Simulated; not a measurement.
Single-point calculation, with input and output: Ge4F (part 1 of 2)

- system: Ge4F (slab, 5 atoms in the cell)
- method: DFT PBE+D3(BJ), scalar-relativistic, plane waves, PAW, PAW set soft_1, no spin polarisation

The structure derives from an entry of the Crystallography Open Database. Figures and captions count atoms from 1; the log counts them from 0 in places.

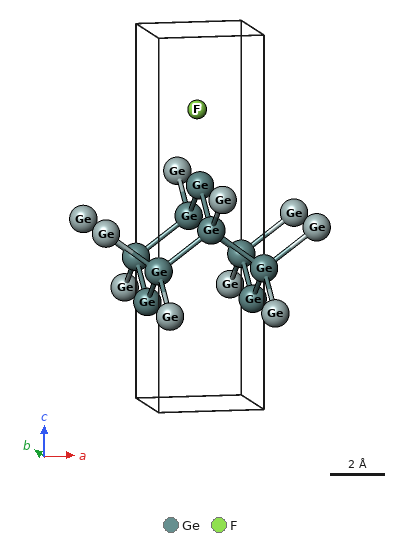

*The input geometry (ball-and-stick view of the cell of the calculation, with the vacuum cut short, seen slightly off an axis; neighbours outside the cell are drawn fainter).*

## Results in brief

| quantity | value |
| --- | --- |
| outcome | converged |
| electrons treated | 63 |
| free energy | −17983.8522 eV |
| work function, top face | 10.21 eV |
| work function, bottom face | 4.88 eV |
| Fermi energy | −3.298 eV |
| gap on the k-point mesh | none (metallic) |
| work function (upper face) | 10.21 eV |
| largest force (length of the vector) | 2.057 eV/Å |
| hardware | 1 thread of Intel Xeon (Emerald Rapids), 32 GiB of memory available, shared host |
| wall time | 15 s |
| peak memory | 0.57 GiB |

## Notes

Warnings of the run: the exchange-correlation potential is rough where the density is thin. The cell holds an odd number of electrons but the run has no spin polarisation, so it comes out as a metal.

## Input
```yaml
crystal:
  lattice:
    - [4.0303587917, 0.0, 0.0]
    - [0.0, 4.0303587917, 0.0]
    - [0.0, 0.0, 21.7416627734]
  atoms:
    - { symbol: Ge, position: [0.0, 0.5, 0.1839785688] }
    - { symbol: Ge, position: [0.0, 0.0, 0.2495184969] }
    - { symbol: Ge, position: [0.5, 0.0, 0.3181867399] }
    - { symbol: Ge, position: [0.5, 0.5, 0.3836717946] }
    - { symbol: F, position: [0.5, 0.625, 0.5124567927] }
basis:
  ecutwfc: 420
kpoints:
  mp_grid: { grid: [7, 7, 1] }
hamiltonian:
  xc: pbe
  pseudopotentials: { kind: paw, paw: { folder: soft_1 } }
  dispersion: d3bj
scf:
  occupations: { method: gaussian, width: 0.1 }
output:
  forces: true
  eigenvalues: true
  write_density: true
  write_potential: true
  elf: true
  volumetric_format: npy
efield:
  axis: 3
  dipole_correction: true
  ramp_width: 0.04
```

Launch command:
```bash
dft run input.yaml --threads 1 --pin off --max-ram 3072MiB --backend cpu --events-out ev --progress --plain --runs-dir out
```

## Output
```
Engine: dft, x86_64-unknown-linux-gnu
Pseudopotentials: kind: paw
Pseudopotential: Ge, paw, valence charge 14, recommended cutoff 420 eV (normal), [file]
Pseudopotential: F, paw, valence charge 7, recommended cutoff 420 eV (normal), [file]
Functional definition: PBE
  parameter kappa = 0.804
  parameter beta = 0.06672455060314922
  exchange = pbe_x(kappa = kappa, mu = beta*pi^2/3)
  correlation = pbe_c(beta = beta)
Crystal: 5 atoms, lattice volume = 353.167 Å³
Basis set: ecut = 420 eV, 6937 PW (Γ), exchange–correlation on 54×54×300 points (8 copies of the dense FFT grid, shifted against one another)
Bands: 38, of which v1, the nominal top of the filled ones, is band 32 counted from 1 (31 counted from 0)
Symmetry: 2 space group operations
Space group: Pm (ITA 6), of the structure as read, at distance tolerance 7.1e-5 Å
k-points: 16 of 49 (time reversal used)
Non-local potential: Ge, projectors of the file, l = 0: 2, l = 1: 2, l = 2: 3, l = 3: 1
Non-local potential: F, projectors of the file, l = 0: 2, l = 1: 2, l = 2: 1
PAW form: soft (Blöchl's): semilocal exchange-correlation on the pseudo side does not see the compensation charge
PAW one-centre angular grid: Ge, 590 points (default); XC on 64 Gauss nodes
PAW one-centre angular grid: F, 110 points (default); XC on 64 Gauss nodes
Initial wavefunctions: pseudopotential atomic-orbital guess
Functional: x = pbe(κ = 0.804, μ = 0.2195149727645171), c = pbe(β = 0.06672455060314922)
SCF iter   1: F=—  HF=-17987.557233 eV  |F-HF|=—  |Δ(HF+E_count)|=         —  Δρ=4.24e-2  dr2=1.53e1  ethr=3.10e-3  p=-0.000 e·Å  D=-1.72e-7 V/Å  ΔV_dip=0.00 eV  dr2_dipole=4.91e0  V_vac-E_F(+/−)=6.13/6.13 eV  ⟨swp⟩=7.1  Hψ=2654  notcnv=0
efield: sawtooth ramp at fractional position 0.8282 (placed from the atoms, in the widest stretch of the axis that holds none; the zero of the levels goes with the place), width 0.0400; the density the first Hamiltonian is built on has a dipole p = -0.000 e·Å; the dipole correction subtracts the counter field D = -1.72e-7 V/Å, which shifts the + side's vacuum level by +0.00 eV against the − side's; the planar-averaged density in the ramp window peaks in size at 1.4e-6 e/Å³
preconditioner: auto → LDOS  [metal: Δε(μ)=0.049 eV  Ē_g=20.604 eV  σ=0.100 eV  W_gap=0.27  n_scr=50 (ndim 8)  ℏωp=15.7 eV  f_vac=0.601  D(μ)=3.42/eV (n_scr^D=8)  β→1.0]
SCF iter   2: F=—  HF=-17998.228346 eV  |F-HF|=—  |Δ(HF+E_count)|=    1.07e1  Δρ=2.22e-1  dr2=5.39e2  ethr=3.10e-3  p=-0.657 e·Å  D=-3.37e-1 V/Å  ΔV_dip=7.32 eV  dr2_dipole=1.74e2  V_vac-E_F(+/−)=9.64/2.32 eV  ⟨swp⟩=4.8  Hψ=1180  notcnv=0  defer=25  recentre
SCF iter   3: F=—  HF=-17986.848461 eV  |F-HF|=—  |Δ(HF+E_count)|=    1.14e1  Δρ=3.71e-2  dr2=1.38e1  ethr=3.10e-3  p=-0.043 e·Å  D=-2.22e-2 V/Å  ΔV_dip=0.48 eV  dr2_dipole=4.87e0  V_vac-E_F(+/−)=6.40/5.92 eV  ⟨swp⟩=3.6  Hψ=1210  notcnv=0  defer=19
SCF iter   4: F=—  HF=-17985.429833 eV  |F-HF|=—  |Δ(HF+E_count)|=    1.42e0  Δρ=2.93e-2  dr2=9.82e0  ethr=3.10e-3  p=-0.195 e·Å  D=-9.97e-2 V/Å  ΔV_dip=2.17 eV  dr2_dipole=3.36e0  V_vac-E_F(+/−)=7.61/5.44 eV  ⟨swp⟩=2.3  Hψ=846  notcnv=0  defer=22
SCF iter   5: F=—  HF=-17984.104631 eV  |F-HF|=—  |Δ(HF+E_count)|=    1.33e0  Δρ=1.57e-2  dr2=3.01e0  ethr=3.10e-3  p=-0.391 e·Å  D=-2.00e-1 V/Å  ΔV_dip=4.36 eV  dr2_dipole=8.08e-1  V_vac-E_F(+/−)=9.36/5.01 eV  ⟨swp⟩=2.2  Hψ=843  notcnv=0  defer=22
SCF iter   6: F=—  HF=-17984.056164 eV  |F-HF|=—  |Δ(HF+E_count)|=   4.85e-2  Δρ=3.66e-2  dr2=1.39e1  ethr=3.10e-3  p=-0.507 e·Å  D=-2.60e-1 V/Å  ΔV_dip=5.65 eV  dr2_dipole=4.44e0  V_vac-E_F(+/−)=10.15/4.50 eV  ⟨swp⟩=2.1  Hψ=794  notcnv=0  defer=22  recentre
SCF iter   7: F=—  HF=-17984.004576 eV  |F-HF|=—  |Δ(HF+E_count)|=   5.16e-2  Δρ=1.74e-2  dr2=2.61e0  ethr=3.10e-3  p=-0.436 e·Å  D=-2.23e-1 V/Å  ΔV_dip=4.85 eV  dr2_dipole=7.25e-1  V_vac-E_F(+/−)=9.89/5.03 eV  ⟨swp⟩=2.4  Hψ=806  notcnv=0  defer=17
SCF iter   8: F=—  HF=-17983.901517 eV  |F-HF|=—  |Δ(HF+E_count)|=   1.03e-1  Δρ=1.08e-2  dr2=1.10e0  ethr=3.10e-3  p=-0.455 e·Å  D=-2.33e-1 V/Å  ΔV_dip=5.07 eV  dr2_dipole=3.16e-1  V_vac-E_F(+/−)=10.04/4.97 eV  ⟨swp⟩=1.0  Hψ=728  notcnv=0  defer=17
SCF iter   9: F=—  HF=-17983.870899 eV  |F-HF|=—  |Δ(HF+E_count)|=   3.06e-2  Δρ=7.91e-3  dr2=6.40e-1  ethr=1.75e-3  p=-0.463 e·Å  D=-2.37e-1 V/Å  ΔV_dip=5.15 eV  dr2_dipole=1.94e-1  V_vac-E_F(+/−)=10.12/4.97 eV  ⟨swp⟩=1.0  Hψ=594  notcnv=0  defer=18
SCF iter  10: F=—  HF=-17983.883787 eV  |F-HF|=—  |Δ(HF+E_count)|=   1.29e-2  Δρ=1.41e-2  dr2=1.64e0  ethr=1.02e-3  p=-0.492 e·Å  D=-2.52e-1 V/Å  ΔV_dip=5.48 eV  dr2_dipole=4.62e-1  V_vac-E_F(+/−)=10.21/4.74 eV  ⟨swp⟩=1.0  Hψ=616  notcnv=0  defer=18  recentre
SCF iter  11: F=—  HF=-17983.852356 eV  |F-HF|=—  |Δ(HF+E_count)|=   3.14e-2  Δρ=1.10e-3  dr2=1.01e-2  ethr=1.02e-3  p=-0.478 e·Å  D=-2.45e-1 V/Å  ΔV_dip=5.33 eV  dr2_dipole=2.32e-3  V_vac-E_F(+/−)=10.21/4.88 eV  ⟨swp⟩=1.2  Hψ=709  notcnv=0  defer=18
SCF iter  12: F=—  HF=-17983.852624 eV  |F-HF|=—  |Δ(HF+E_count)|=   2.67e-4  Δρ=1.47e-3  dr2=2.34e-2  ethr=1.60e-5  p=-0.475 e·Å  D=-2.44e-1 V/Å  ΔV_dip=5.30 eV  dr2_dipole=7.40e-3  V_vac-E_F(+/−)=10.19/4.90 eV  ⟨swp⟩=1.8  Hψ=638  notcnv=0  defer=18
SCF iter  13: F=—  HF=-17983.852210 eV  |F-HF|=—  |Δ(HF+E_count)|=   4.14e-4  Δρ=5.22e-4  dr2=2.68e-3  ethr=1.60e-5  p=-0.478 e·Å  D=-2.45e-1 V/Å  ΔV_dip=5.32 eV  dr2_dipole=7.77e-4  V_vac-E_F(+/−)=10.20/4.88 eV  ⟨swp⟩=1.0  Hψ=589  notcnv=0  defer=18
SCF iter  14: F=—  HF=-17983.852154 eV  |F-HF|=—  |Δ(HF+E_count)|=   5.60e-5  Δρ=8.40e-5  dr2=4.88e-5  ethr=4.25e-6  p=-0.479 e·Å  D=-2.45e-1 V/Å  ΔV_dip=5.33 eV  dr2_dipole=1.11e-5  V_vac-E_F(+/−)=10.21/4.88 eV  ⟨swp⟩=1.6  Hψ=600  notcnv=0  defer=18
SCF iter  15: F=—  HF=-17983.852170 eV  |F-HF|=—  |Δ(HF+E_count)|=   1.61e-5  Δρ=7.87e-5  dr2=4.24e-5  ethr=7.74e-8  p=-0.479 e·Å  D=-2.45e-1 V/Å  ΔV_dip=5.33 eV  dr2_dipole=1.17e-5  V_vac-E_F(+/−)=10.21/4.88 eV  ⟨swp⟩=2.0  Hψ=720  notcnv=0  defer=18
SCF iter  16: F=—  HF=-17983.852170 eV  |F-HF|=—  |Δ(HF+E_count)|=   3.38e-7  Δρ=5.26e-5  dr2=1.95e-5  ethr=6.74e-8  p=-0.479 e·Å  D=-2.45e-1 V/Å  ΔV_dip=5.33 eV  dr2_dipole=5.41e-6  V_vac-E_F(+/−)=10.21/4.88 eV  ⟨swp⟩=1.0  Hψ=589  notcnv=0  defer=18
SCF iter  17: F=—  HF=-17983.852169 eV  |F-HF|=—  |Δ(HF+E_count)|=   2.36e-7  Δρ=2.69e-5  dr2=4.79e-6  ethr=3.10e-8  p=-0.479 e·Å  D=-2.45e-1 V/Å  ΔV_dip=5.33 eV  dr2_dipole=1.29e-6  V_vac-E_F(+/−)=10.21/4.88 eV  ⟨swp⟩=1.0  Hψ=589  notcnv=0  defer=18
SCF iter  18: F=—  HF=-17983.852169 eV  |F-HF|=—  |Δ(HF+E_count)|=   1.21e-7  Δρ=6.57e-6  dr2=3.17e-7  ethr=7.60e-9  p=-0.479 e·Å  D=-2.45e-1 V/Å  ΔV_dip=5.33 eV  dr2_dipole=8.74e-8  V_vac-E_F(+/−)=10.21/4.88 eV  ⟨swp⟩=1.3  Hψ=598  notcnv=0  defer=18
SCF iter  19: F=-17983.852169 eV  HF=-17983.852169 eV  |F-HF|=1.05e-8  |Δ(HF+E_count)|=   1.39e-8  Δρ=1.04e-6  dr2=4.81e-9  ethr=1.59e-10  p=-0.479 e·Å  D=-2.45e-1 V/Å  ΔV_dip=5.33 eV  dr2_dipole=1.27e-10  V_vac-E_F(+/−)=10.21/4.88 eV  ⟨swp⟩=15.3  Hψ=5127  notcnv=0
SCF 1 converged in 19 iterations: F = -17983.852169 eV  dr2 = 4.81e-9
  greatest PAW one-centre occupation: 0.998 electrons in one spin orbital (limit 2), on the Ge atom at site 3 (counted from 0), in its partial waves of l = 2
```

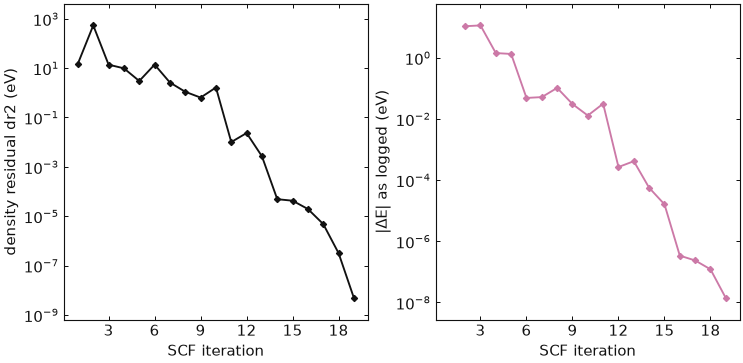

*Convergence of the self-consistent field: density residual dr2 and size of the energy change against the SCF iteration.*

The residual falls unevenly and jumps up by a factor of two or more 4 times on the way down.

```
WARN: The output density's exchange-correlation potential varies sharply where the density is thin. Do not read a vacuum level from v_tot or v_xc, or from such a field of the output density. On a cell that repeats whose density bears no net charge and no dipole along the vacuum's axis use v_es (v_loc + v_h of the components); under efield.dipole_correction with no amplitude use v_es + v_field, which holds any external_charges[].barrier, or the levels of the report's work_function block, which leave it out; under a non-zero efield.amplitude the vacuum is tilted and has no level; on a cell that repeats and bears such a dipole with no correction it is tilted too, and efield.dipole_correction with no amplitude gives each side of its ramp a level where efield: is served; in a cell that repeats whose density bears a net charge (total_charge, or a fill off its count) it is curved and has none; of a slab under crystal.periodic whose density bears no net charge use v_es, which has a level on each side, short of where the two are joined; of another it falls or rises all the way out and has none; of a slab beside external_charges read slab_vacuum_level instead, which it has where they leave it neutral. The grid or the basis barely resolves most such structure, and the values can differ between equally converged runs; as a rule a tighter scf.convergence.dr2_threshold does not remove it. Where the density itself ripples (under the LDA too) a higher basis.ecutwfc lessens it. The files hold the spikes' plane waves up to the density's cutoff. Files: v_tot_of_output_density and the like, and their columns of v_z.tsv (output.write_potential); v_xc_of_output_density and the like, and their columns of v_comp_z.tsv (output.write_potential_components). Measured: with its Gaussian average of σ = 0.25 Å subtracted twice, the exchange-correlation potential is over 0.1 eV at 367 of the grid points where the equally averaged density (valence and model cores) is under 1e-3 e/Å³, and 1.23 eV at the most among them, at an averaged density of 4.7e-4 e/Å³. The input density's (outcome.potential() and, of a run that writes arrays, v_tot and v_xc) is over 0.1 eV, so measured, at 369 points of its own thin density, 1.23 eV at the most. See output.write_potential in the manual, Limitations
SCF converged after 19 iterations
Free energy (F): -17983.852169 eV
Harris-Foulkes:  -17983.852169 eV  (|F-HF|=1.05e-8)
Internal energy: -17983.825335 eV  (E = F + TS)
E sigma→0 (E₀):  -17983.838752 eV
Entropy (-TS):   -0.026834 eV (-5.367 meV/atom)
Fermi energy:    -3.298225 eV
Dipole field:    D = -0.245271 V/Å  (p = -0.478701 e·Å, saw-weighted, corrected)
```
